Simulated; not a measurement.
# IrS (model structure) sheet: optical absorption

Wanted: the polarisability per area and the absorbance of a IrS (model structure) sheet. The cell was made here by substitution or stacking, whether or not such a phase is known.

Program: an electronic-structure code. Level of theory: DFT, PBE, plane-wave PAW, default files, scalar-relativistic, independent-particle optical response without local fields. Results are calculated unless marked as measured.

## 1. Set-up

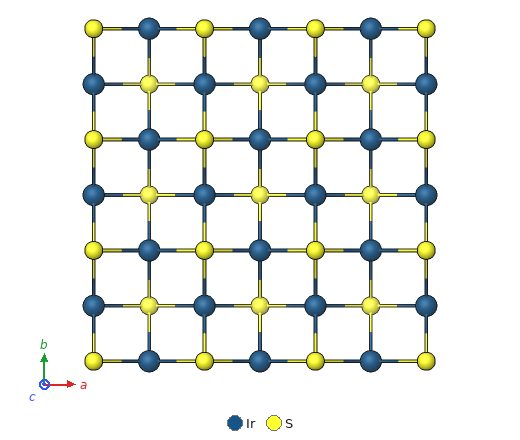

The cell as given, from above (iridium blue, sulfur yellow). 3×3×1 cells are drawn. Some periodic images of atoms are drawn too.

The cell holds 4 atoms: 2 Ir and 2 S. Its edges and angles: a = 3.835 Å, b = 3.835 Å, c = 28.785 Å, α = 90.0°, β = 90.0°, γ = 90.0°. All Co replaced by Ir in a single layer of CoS. Vacuum lies along c. The height across the vacuum is the one that the program set for its solve, not the one typed.

Coordinates:

```cif
data_structure
_symmetry_space_group_name_H-M 'P 1'
_symmetry_Int_Tables_number 1
_cell_length_a 3.8351
_cell_length_b 3.8351
_cell_length_c 28.7855
_cell_angle_alpha 90.000
_cell_angle_beta 90.000
_cell_angle_gamma 90.000
_cell_volume 423.38
loop_
_atom_site_label
_atom_site_type_symbol
_atom_site_fract_x
_atom_site_fract_y
_atom_site_fract_z
_atom_site_occupancy
Ir1 Ir 0.50000 0.00000 0.31883 1
Ir2 Ir 0.00000 0.50000 0.31883 1
S3 S 0.00000 0.00000 0.36212 1
S4 S 0.50000 0.50000 0.27553 1
```

## 2. Relaxation

The structure was built or cut out here, so it is relaxed before any spectrum is computed.

This step: DFT, PBE, plane-wave PAW, default files, scalar-relativistic, relaxation.

File input.yaml:

```yaml
crystal:
  lattice:
    - [3.83513095, 0.0, 0.0]
    - [0.0, 3.83513095, 0.0]
    - [0.0, 0.0, 18.35510495]
  atoms:
    - { symbol: Ir, position: [0.5, 0.0, 0.5] }
    - { symbol: Ir, position: [0.0, 0.5, 0.5] }
    - { symbol: S, position: [0.0, 0.0, 0.56790321] }
    - { symbol: S, position: [0.5, 0.5, 0.43209679] }
  periodic: [true, true, false]
kpoints:
  mp_grid: { grid: [7, 7, 1] }
scf:
  occupations: { method: fermi_dirac, width: 0.05 }
hamiltonian:
  xc: pbe
  pseudopotentials: { kind: paw }
output:
  forces: true
  stress: true
relax:
  f_tol: 0.02
  max_steps: 50
  cell: {}
```

Run with:

```
dft run input.yaml --threads 4 --pin off --max-ram 8192MiB --backend cpu --events-out ev --progress --plain --runs-dir out
```

Numbers of over 12 decimals in the logs are rounded to 6 here.

What it wrote:

```text
Warning: crystal.periodic: the lattice vector that does not repeat stood 0.000° off the slab's normal, 18.355 Å along it as the deck builds it. The run solves the slab on a vector along the normal, 28.785 Å long, with every atom where it was (on the deck's vector they left 15.86 Å outside them, and the widest stretch free of ions among them is 1.25 Å). A fractional position that the run reports is one of the run's ce [...]
crystal.periodic: the lattice vector that does not repeat stood 0.000° off the slab's normal, 18.355 Å along it as the deck builds it. The run solves the slab on a vector along the normal, 28.785 Å long, with every atom where it was (on the deck's vector they left 15.86 Å outside them, and the widest stretch free of ions among them is 1.25 Å). A fractional position that the run reports is one of the run's cell, which [...]
Engine: dft, x86_64-unknown-linux-gnu
Pseudopotentials: kind: paw
Pseudopotential: Ir, paw, valence charge 17, recommended cutoff 420 eV (normal), Ir.paw
Pseudopotential: S, paw, valence charge 6, recommended cutoff 420 eV (normal), S.paw
Functional definition: PBE
  parameter kappa = 0.804
  parameter beta = 0.066725
  exchange = pbe_x(kappa = kappa, mu = beta*pi^2/3)
  correlation = pbe_c(beta = beta)
Crystal: 4 atoms, lattice volume = 423.383 Å³
Basis set: ecut = 420 eV, 8297 PW (Γ), exchange–correlation on 54×54×400 points (8 copies of the dense FFT grid, shifted against one another)
Bands: 28, of which v1, the nominal top of the filled ones, is band 23 counted from 1 (22 counted from 0)
Symmetry: 16 space group operations
Space group: P4/nmm (ITA 129), of the structure as read, at distance tolerance 7.5e-5 Å
k-points: 10 of 49
Non-local potential: Ir, projectors of the file, l = 0: 3, l = 1: 2, l = 2: 2, l = 3: 1
Non-local potential: S, projectors of the file, l = 0: 2, l = 1: 2, l = 2: 2
PAW form: soft (Blöchl's): semilocal exchange-correlation on the pseudo side does not see the compensation charge
PAW one-centre angular grid: Ir, 590 points (default); XC on 64 Gauss nodes
PAW one-centre angular grid: S, 110 points (default); XC on 64 Gauss nodes
Initial density: superposition of atomic densities (neutral atoms: chi_scale 0, normalization atom), corrected by the library's trained network
Initial wavefunctions: pseudopotential atomic-orbital guess
Functional: x = pbe(κ = 0.804, μ = 0.219515), c = pbe(β = 0.066725)
SCF iter   1: F=—  HF=-25674.071594 eV  |F-HF|=—  |Δ(HF+E_count)|=         —  Δρ=3.37e-3  dr2=4.13e-2  ethr=1.77e-3  ⟨swp⟩=14.5  Hψ=2364  notcnv=0
preconditioner: auto → LDOS  [insulator: Δε(μ)=0.138 eV  Ē_g=8.529 eV  σ=0.050 eV  W_gap=0.60  n_scr=52 (ndim 8)  ℏωp=9.9 eV  f_vac=0.799  D(μ)=2.65/eV (n_scr^D=8)  ε∞_Penn≈2.3  β→1.0]
SCF iter   2: F=—  HF=-25674.064757 eV  |F-HF|=—  |Δ(HF+E_count)|=   6.84e-3  Δρ=1.43e-3  dr2=5.22e-3  ethr=8.98e-5  ⟨swp⟩=4.6  Hψ=885  notcnv=0
SCF iter   3: F=—  HF=-25674.063141 eV  |F-HF|=—  |Δ(HF+E_count)|=   1.62e-3  Δρ=2.30e-4  dr2=3.05e-4  ethr=1.14e-5  ⟨swp⟩=3.4  Hψ=704  notcnv=0
SCF iter   4: F=—  HF=-25674.063177 eV  |F-HF|=—  |Δ(HF+E_count)|=   3.63e-5  Δρ=7.92e-5  dr2=3.24e-5  ethr=6.62e-7  ⟨swp⟩=3.3  Hψ=661  notcnv=0
SCF iter   5: F=—  HF=-25674.062707 eV  |F-HF|=—  |Δ(HF+E_count)|=   4.70e-4  Δρ=1.83e-5  dr2=1.16e-6  ethr=7.05e-8  ⟨swp⟩=3.4  Hψ=666  notcnv=0
SCF iter   6: F=-25674.062708 eV  HF=-25674.062708 eV  |F-HF|=7.25e-8  |Δ(HF+E_count)|=   1.07e-6  Δρ=3.97e-6  dr2=6.48e-8  ethr=2.17e-10  ⟨swp⟩=8.9  Hψ=1776  notcnv=0
SCF 1 converged in 6 iterations: F = -25674.062708 eV  dr2 = 6.48e-8
  greatest PAW one-centre occupation: 1.000 electrons in one spin orbital (limit 2), on the Ir atom at site 1 (counted from 0), in its partial waves of l = 0
relax step   1: F+E_penalty+E_count = -25674.06270849 eV  Δ(F+E_penalty+E_count) = +0.000e0 eV  max|allowed force component| = 2.671e0 eV/Å  Δτ_max = 0.0000 Å  P = +7.200 N/m  Ω = 423.383 Å³  fix = [c, alpha, beta]  reactions: c +0.000 N/m  (6 SCF iters, dr2 threshold 1.00e-7 eV, accepted)
Crystal: 4 atoms, lattice volume = 428.099 Å³
Basis set: ecut = 420 eV, 8425 PW (Γ), exchange–correlation on 54×54×400 points (8 copies of the dense FFT grid, shifted against one another)
Initial density: handed on by an earlier stage of this run
Initial wavefunctions: those handed on with the density
iter 1 solved again at ethr=1.60e-4 eV; its pass at ethr=3.10e-3 eV (dr2=7.34e-2 eV) is discarded
SCF iter   1: F=—  HF=-25674.431273 eV  |F-HF|=—  |Δ(HF+E_count)|=         —  Δρ=4.03e-3  dr2=7.66e-2  ethr=1.60e-4  ⟨swp⟩=3.0  Hψ=2155  notcnv=0
preconditioner: auto → LDOS  [metal: Δε(μ)=0.040 eV  Ē_g=7.921 eV  σ=0.050 eV  W_gap=0.20  n_scr=52 (ndim 8)  ℏωp=9.8 eV  f_vac=0.794  D(μ)=4.25/eV (n_scr^D=12)  β→1.0]
SCF iter   2: F=—  HF=-25674.414893 eV  |F-HF|=—  |Δ(HF+E_count)|=   1.64e-2  Δρ=1.56e-3  dr2=1.12e-2  ethr=1.60e-4  ⟨swp⟩=2.9  Hψ=494  notcnv=0
SCF iter   3: F=—  HF=-25674.413093 eV  |F-HF|=—  |Δ(HF+E_count)|=   1.80e-3  Δρ=5.89e-4  dr2=3.31e-3  ethr=2.44e-5  ⟨swp⟩=4.0  Hψ=793  notcnv=0
SCF iter   4: F=—  HF=-25674.412501 eV  |F-HF|=—  |Δ(HF+E_count)|=   5.91e-4  Δρ=3.00e-4  dr2=8.01e-4  ethr=7.20e-6  ⟨swp⟩=3.2  Hψ=498  notcnv=0
SCF iter   5: F=—  HF=-25674.412364 eV  |F-HF|=—  |Δ(HF+E_count)|=   1.37e-4  Δρ=6.68e-5  dr2=5.82e-5  ethr=1.74e-6  ⟨swp⟩=3.4  Hψ=541  notcnv=0
SCF iter   6: F=—  HF=-25674.411902 eV  |F-HF|=—  |Δ(HF+E_count)|=   4.62e-4  Δρ=1.60e-5  dr2=2.05e-6  ethr=1.27e-7  ⟨swp⟩=3.5  Hψ=620  notcnv=0
SCF iter   7: F=-25674.411904 eV  HF=-25674.411904 eV  |F-HF|=7.99e-8  |Δ(HF+E_count)|=   1.63e-6  Δρ=2.98e-6  dr2=5.05e-8  ethr=8.70e-10  ⟨swp⟩=8.1  Hψ=1542  notcnv=0
SCF 2 converged in 7 iterations: F = -25674.411904 eV  dr2 = 5.05e-8
relax step   2: F+E_penalty+E_count = -25674.41190365 eV  Δ(F+E_penalty+E_count) = -3.492e-1 eV  max|allowed force component| = 1.759e-2 eV/Å  Δτ_max = 0.1208 Å  P = +0.850 N/m  Ω = 428.099 Å³  energy of the carried Pulay correction = -2.422e-4 eV  fix = [c, alpha, beta]  reactions: c +0.000 N/m  (7 SCF iters, dr2 threshold 4.00e-7 eV, accepted)
Crystal: 4 atoms, lattice volume = 433.083 Å³
Basis set: ecut = 420 eV, 8529 PW (Γ), exchange–correlation on 54×54×400 points (8 copies of the dense FFT grid, shifted against one another)
iter 1 solved again at ethr=3.55e-6 eV; its pass at ethr=3.10e-3 eV (dr2=1.63e-3 eV) is discarded
SCF iter   1: F=—  HF=-25674.415654 eV  |F-HF|=—  |Δ(HF+E_count)|=         —  Δρ=4.87e-4  dr2=1.58e-3  ethr=3.55e-6  ⟨swp⟩=3.6  Hψ=2091  notcnv=0
preconditioner: auto → LDOS  [metal: Δε(μ)=0.136 eV  Ē_g=7.868 eV  σ=0.050 eV  W_gap=0.45  n_scr=52 (ndim 8)  ℏωp=9.8 eV  f_vac=0.796  D(μ)=4.34/eV (n_scr^D=12)  β→1.0]
SCF iter   2: F=—  HF=-25674.415351 eV  |F-HF|=—  |Δ(HF+E_count)|=   3.03e-4  Δρ=3.22e-4  dr2=5.08e-4  ethr=3.44e-6  ⟨swp⟩=3.3  Hψ=625  notcnv=0
SCF iter   3: F=—  HF=-25674.415229 eV  |F-HF|=—  |Δ(HF+E_count)|=   1.22e-4  Δρ=7.69e-5  dr2=9.14e-5  ethr=1.10e-6  ⟨swp⟩=3.1  Hψ=593  notcnv=0
SCF iter   4: F=—  HF=-25674.414769 eV  |F-HF|=—  |Δ(HF+E_count)|=   4.60e-4  Δρ=4.45e-5  dr2=1.64e-5  ethr=1.99e-7  ⟨swp⟩=2.7  Hψ=527  notcnv=0
SCF iter   5: F=—  HF=-25674.414768 eV  |F-HF|=—  |Δ(HF+E_count)|=   9.13e-7  Δρ=8.73e-6  dr2=9.34e-7  ethr=3.57e-8  ⟨swp⟩=3.4  Hψ=524  notcnv=0
SCF iter   6: F=-25674.414769 eV  HF=-25674.414769 eV  |F-HF|=5.89e-8  |Δ(HF+E_count)|=   5.41e-7  Δρ=2.52e-6  dr2=3.85e-8  ethr=8.70e-10  ⟨swp⟩=7.5  Hψ=1388  notcnv=0
SCF 3 converged in 6 iterations: F = -25674.414769 eV  dr2 = 3.85e-8
relax step   3: F+E_penalty+E_count = -25674.41476867 eV  Δ(F+E_penalty+E_count) = -2.865e-3 eV  max|allowed force component| = 3.061e-2 eV/Å  Δτ_max = 0.0104 Å  P = -0.166 N/m  Ω = 433.083 Å³  energy of the carried Pulay correction = -4.952e-4 eV  fix = [c, alpha, beta]  reactions: c +0.000 N/m  (6 SCF iters, dr2 threshold 4.00e-7 eV, accepted)
[...]
relax step   4: F+E_penalty+E_count = -25674.41513839 eV  Δ(F+E_penalty+E_count) = -3.697e-4 eV  max|allowed force component| = 4.005e-3 eV/Å  Δτ_max = 0.0036 Å  P = +0.002 N/m  Ω = 432.015 Å³  energy of the carried Pulay correction = -4.412e-4 eV  fix = [c, alpha, beta]  reactions: c +0.000 N/m  (6 SCF iters, dr2 threshold 5.86e-8 eV, accepted)
Initial wavefunctions: pseudopotential atomic-orbital guess (no wavefunctions were taken with the density)
iter 1 solved again at ethr=5.02e-7 eV; its pass at ethr=3.10e-3 eV (dr2=2.31e-4 eV) is discarded
SCF iter   1: F=—  HF=-25674.414774 eV  |F-HF|=—  |Δ(HF+E_count)|=         —  Δρ=5.44e-5  dr2=4.98e-7  ethr=5.02e-7  ⟨swp⟩=6.0  Hψ=3520  notcnv=0
preconditioner: auto → LDOS  [metal: Δε(μ)=0.028 eV  Ē_g=7.871 eV  σ=0.050 eV  W_gap=0.14  n_scr=52 (ndim 8)  ℏωp=9.8 eV  f_vac=0.795  D(μ)=4.32/eV (n_scr^D=12)  β→1.0]
SCF iter   2: F=—  HF=-25674.415490 eV  |F-HF|=—  |Δ(HF+E_count)|=   7.17e-4  Δρ=3.70e-6  dr2=2.80e-8  ethr=1.08e-9  ⟨swp⟩=5.0  Hψ=962  notcnv=0
SCF iter   3: F=—  HF=-25674.415490 eV  |F-HF|=—  |Δ(HF+E_count)|=   7.01e-7  Δρ=9.18e-7  dr2=2.67e-9  ethr=6.10e-11  ⟨swp⟩=3.3  Hψ=683  notcnv=0
SCF iter   4: F=—  HF=-25674.415490 eV  |F-HF|=—  |Δ(HF+E_count)|=   6.42e-7  Δρ=1.86e-7  dr2=1.77e-10  ethr=5.81e-12  ⟨swp⟩=3.5  Hψ=679  notcnv=0
SCF iter   5: F=—  HF=-25674.415490 eV  |F-HF|=—  |Δ(HF+E_count)|=   5.97e-8  Δρ=6.47e-8  dr2=2.91e-11  ethr=1.00e-12  ⟨swp⟩=11.2  Hψ=2212  notcnv=0
SCF iter   6: F=-25674.415490 eV  HF=-25674.415490 eV  |F-HF|=2.05e-9  |Δ(HF+E_count)|=   3.43e-9  Δρ=2.67e-8  dr2=5.31e-12  ethr=1.00e-12  ⟨swp⟩=9.0  Hψ=1650  notcnv=0
SCF 5 converged in 6 iterations: F = -25674.415490 eV  dr2 = 5.31e-12
relax step   5: F+E_penalty+E_count = -25674.41549047 eV  Δ(F+E_penalty+E_count) = -3.521e-4 eV  max|allowed force component| = 3.795e-3 eV/Å  Δτ_max = 0.0000 Å  P = -0.005 N/m  Ω = 432.015 Å³  fix = [c, alpha, beta]  reactions: c +0.000 N/m  stress off target by 4.63e-3 N/m on what of the cell is left free  SCF on the basis re-selected at this cell (its energy is not comparable with the rows above)  (6 SCF iters)
basis re-selected at this cell: Δ(F+E_penalty+E_count) = -3.521e-4 eV, ΔP = -0.006 N/m vs the last step (what re-selecting the basis moved, of the pressure what is left beyond the Pulay correction that the steps carried, after the strain that the cell walked since its last selection, with what the two solves' SCF thresholds leave and, on support functions, any second-order correction that the steps lacked; it is no m [...]
SCF converged after 6 iterations
Free energy (F): -25674.415490 eV
Harris-Foulkes:  -25674.415490 eV  (|F-HF|=2.05e-9)
Internal energy: -25674.383174 eV  (E = F + TS)
E sigma→0 (E₀):  -25674.399332 eV
Entropy (-TS):   -0.032317 eV (-8.079 meV/atom)
Fermi energy:    -4.098356 eV
--- Per-component energies (eV) ---
  E_band       = -1341.949057
  E_kinetic    = 1463.768404
  E_local      = -82883.945393  (includes V_loc(G=0)·N_el)
  E_nonlocal   = 203.206271
  E_hartree    = 40561.801289
  E_xc         = -728.641540
  E_vxc        = -773.024829  (∫ρ·V_xc dr)
  E_paw        = -19648.662880  (= ΣΔE_a)
  E_vpaw       = -475.556153  (= ΣTr[D̂ρ^β])
  E_aug_tail   = 0.000127  (compensation charges beyond the density's cutoff)
  E_ewald      = 35358.090548
  E_smearing   = -0.032317  (= −TS)
  E_closure    = -0.000000  (closes the sum)
  Σ components = -25674.415490   (vs F -25674.415490, Δ=0.00e0)
--- Forces (eV/Å), atoms counted from 1 ---
  atom   1  Ir     0.00000000     0.00000000     0.00000000
  atom   2  Ir     0.00000000     0.00000000    -0.00000000
  atom   3  S      0.00000000     0.00000000     0.00379478
  atom   4  S      0.00000000     0.00000000    -0.00379478
  max |Σ_I F_I| component: 4.04e-28 eV/Å
--- 2D stress c σ (N/m, compression-positive) ---
       -0.004629       0.000000       0.000000
        0.000000      -0.004629       0.000000
        0.000000       0.000000       0.000000
  P = ½ c Tr σ = -0.0046 N/m
--- Relaxed structure (4 steps of the walk, 4 accepted, 1 SCFs on fresh bases) ---
  F+E_penalty+E_count = -25674.41549047 eV   max|allowed force component| = 3.795e-3 eV/Å   (the final SCF, on the basis selected at the relaxed cell)
  cell:  # Å, volume = 432.0154 Å³
    - [3.874029, 0, 0.0]
    - [0, 3.874029, 0.0]
    - [0.0, 0.0, 28.785482]
  atoms:
    - { symbol: Ir, position: [0.5, 0, 0.318826] }
    - { symbol: Ir, position: [0, 0.5, 0.318826] }
    - { symbol: S, position: [0, 0, 0.366087] }
    - { symbol: S, position: [0.5, 0.5, 0.271565] }
```

Elapsed: 8.7 s, on 4 threads of Intel Xeon Platinum 8488C (Sapphire Rapids), shared host; peak memory 0.79 GiB.

With the open boundary the program solves in a cell lengthened to 28.8 Å along the normal; volumes below are of that cell.

Relaxation path:

```tsv
step	energy less that of the first step (eV)	largest force component (eV/Å)	volume (Å³)
1	0.0000	2.6706	423.38
2	-0.3492	0.0176	428.10
3	-0.3521	0.0306	433.08
4	-0.3524	0.0040	432.02
5*	-0.3528	0.0038	432.02
```

Relaxation steps marked * repeat the geometry before them on a plane-wave basis chosen anew for their cell, so energy and pressure can jump there.

The run keeps the 16 symmetry operations that it works with, so distortions that break them were not tested.

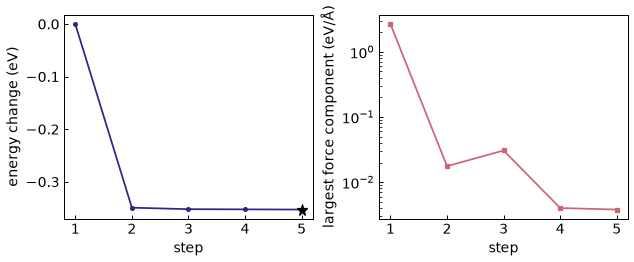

Energy and largest force along the relaxation. Stars mark steps on a basis chosen anew.

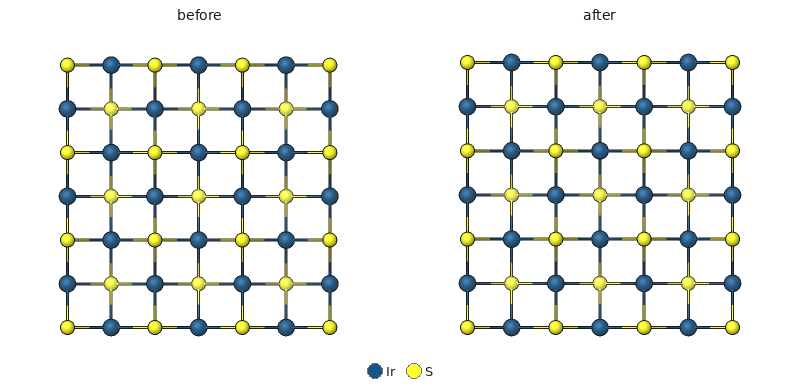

The structure before and after the relaxation, drawn at the same scale.

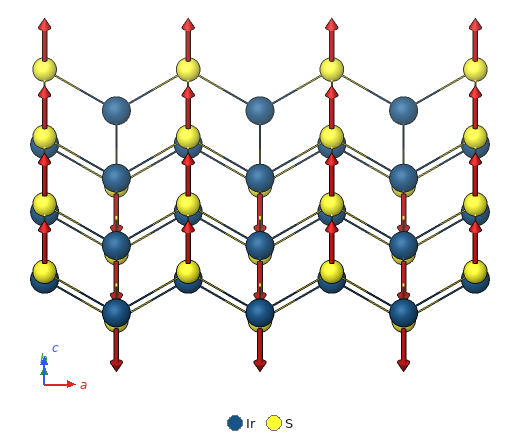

Displacements in the relaxation, exaggerated, measured against the changing cell; the longest in the cell stands for 0.11 Å. 3×3×1 cells are drawn. Some periodic images of atoms are drawn too.

```tsv
cell as run	before	after	change
a (Å)	3.835	3.874	+1.0 %
b (Å)	3.835	3.874	+1.0 %
```

The atoms that moved most (Å, along periodic axes as changes of fractional coordinates times the final cell, across vacuum about the mean position):

```tsv
atom	dx	dy	dz	length
S4	0.000	0.000	-0.114	0.114
S3	0.000	0.000	0.114	0.114
```

The relaxation ends with a largest force component of 0.0038 eV/Å.

## 3. Ground state and bands

The self-consistent density comes first; it also tells whether there is a gap, which decides the occupations and the need for a Drude term.

This step: DFT, PBE, plane-wave PAW, default files, scalar-relativistic, ground state.

The cell differs from the one that the last finished run ended in (c 28.785 → 17.720 Å).

File input.yaml:

```yaml
crystal:
  lattice:
    - [3.874029058, 0.0, 0.0]
    - [0.0, 3.874029058, 0.0]
    - [0.0, 0.0, 17.72]
  atoms:
    - { symbol: Ir, position: [0.5, 0.0, 0.5] }
    - { symbol: Ir, position: [0.0, 0.5, 0.5] }
    - { symbol: S, position: [0.0, 0.0, 0.5767735488] }
    - { symbol: S, position: [0.5, 0.5, 0.4232264512] }
kpoints:
  mp_grid: { grid: [7, 7, 1] }
  band_path:
    path: [[0.5, 0.5, 0.0], [0.0, 0.0, 0.0], [0.0, 0.5, 0.0], [0.5, 0.5, 0.0]]
    npoints: 20
scf:
  occupations: { method: fermi_dirac, width: 0.05 }
  n_extra_bands: 8
hamiltonian:
  xc: pbe
  pseudopotentials: { kind: paw }
output:
  forces: true
  stress: true
  populations: true
  write_bands: true
```

What it wrote:

```text
[...]
Crystal: 4 atoms, lattice volume = 265.944 Å³
Basis set: ecut = 420 eV, 5243 PW (Γ), exchange–correlation on 54×54×240 points (8 copies of the dense FFT grid, shifted against one another)
Bands: 31, of which v1, the nominal top of the filled ones, is band 23 counted from 1 (22 counted from 0)
Symmetry: 16 space group operations
[...]
k-points: 10 of 49
[...]
SCF iter   1: F=—  HF=-25674.422395 eV  |F-HF|=—  |Δ(HF+E_count)|=         —  Δρ=4.07e-3  dr2=3.56e-2  ethr=1.77e-3  ⟨swp⟩=8.9  Hψ=1709  notcnv=0  defer=1
[...]
SCF iter   7: F=-25674.415498 eV  HF=-25674.415497 eV  |F-HF|=1.57e-8  |Δ(HF+E_count)|=   3.85e-7  Δρ=4.04e-6  dr2=5.96e-8  ethr=2.17e-10  ⟨swp⟩=10.9  Hψ=1670  notcnv=0
SCF 1 converged in 7 iterations: F = -25674.415498 eV  dr2 = 5.96e-8
[...]
NSCF: frozen V_eff on 61 k-points
SCF converged after 7 iterations
Free energy (F): -25674.415498 eV
[...]
Internal energy: -25674.383181 eV  (E = F + TS)
E sigma→0 (E₀):  -25674.399339 eV
Entropy (-TS):   -0.032316 eV (-8.079 meV/atom)
Fermi energy:    0.863396 eV
[...]
--- Forces (eV/Å), atoms counted from 1 ---
  atom   1  Ir     0.00000000     0.00000000    -0.00000000
  atom   2  Ir     0.00000000     0.00000000     0.00000000
  atom   3  S      0.00000000     0.00000000     0.00384836
  atom   4  S      0.00000000     0.00000000    -0.00384836
  max |Σ_I F_I| component: 0.00e0 eV/Å
--- Stress (GPa, compression-positive) ---
       -0.002645       0.000000       0.000000
        0.000000      -0.002645       0.000000
        0.000000       0.000000       0.006320
  P = ⅓ Tr σ = 0.0003 GPa (0.003 kbar)
--- Band table (eV; the first three rows and the last of 10) ---
  k-point 0: bands = [... 19 lower, -0.2787, -0.0010, -0.0010, 0.3466, 1.5543, 1.6504, 2.1520, 2.1520, ... 4 higher]
  k-point 1: bands = [... 19 lower, -0.8118, -0.6753, -0.3342, 0.8591, 1.4766, 1.7858, 2.0998, 2.1668, ... 4 higher]
  k-point 2: bands = [... 19 lower, -1.5788, -1.4643, -1.3054, 1.0678, 1.3625, 1.6858, 1.9457, 2.9428, ... 4 higher]
  k-point 9: bands = [... 19 lower, -3.1123, -1.6097, -1.1599, -0.8063, -0.5575, 1.4004, 1.4660, 6.1110, ... 4 higher]
--- Löwdin populations: 4 sites ---
  site symbol       q [e]
     0     Ir     16.6187
     1     Ir     16.6187
     2      S      6.0758
     3      S      6.0758
  spilling = 0.013281 (of n_electrons = 46.000000)
```

It took 3 s on 4 threads; peak memory 0.7 GiB; 11 s of CPU time.

The column dr2 measures how far the density is from self-consistency, as an energy; F and HF (Harris–Foulkes) agree once it is small.

Read-outs, printed or worked out from the files:

| Quantity | Value |
| --- | --- |
| free energy | -25674.4155 eV |
| Fermi energy | 0.8634 eV |
| electrons | 46 |
| symmetry operations | 16 |
| gap on the path | 0 eV |

There are states at the Fermi level within the smearing, so the occupations stay smeared and the carriers get a Drude term.

Electronic bands along the path, in eV, zero at the Fermi level; # counts the bands kept:

```tsv
point	#10	#11	#12	#13	#14	#15	#16	#17
M	-3.91	-2.04	-2.04	-1.99	-1.99	0.59	0.59	5.49
Γ	-1.14	-0.86	-0.86	-0.52	0.69	0.79	1.29	1.29
X	-3.60	-2.94	-2.94	0.46	0.46	0.73	0.73	3.35
M	-3.91	-2.04	-2.04	-1.99	-1.99	0.59	0.59	5.49
```

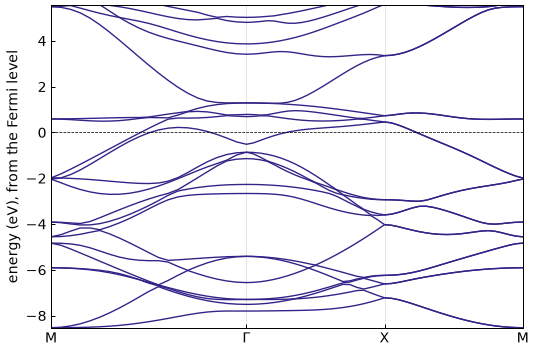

Electronic bands along the path.

(Part 1 of 2 ends here.)

[Logs are printed without paths, hosts, clocks, repeated set-up lines and the standing remarks that a program may print on its own settings, such as how far it seeks lower states.]

[Hosts, paths, dates, database ids (printed as entryN), source tags and the programs' standing remarks are cut or masked in the printed files.]
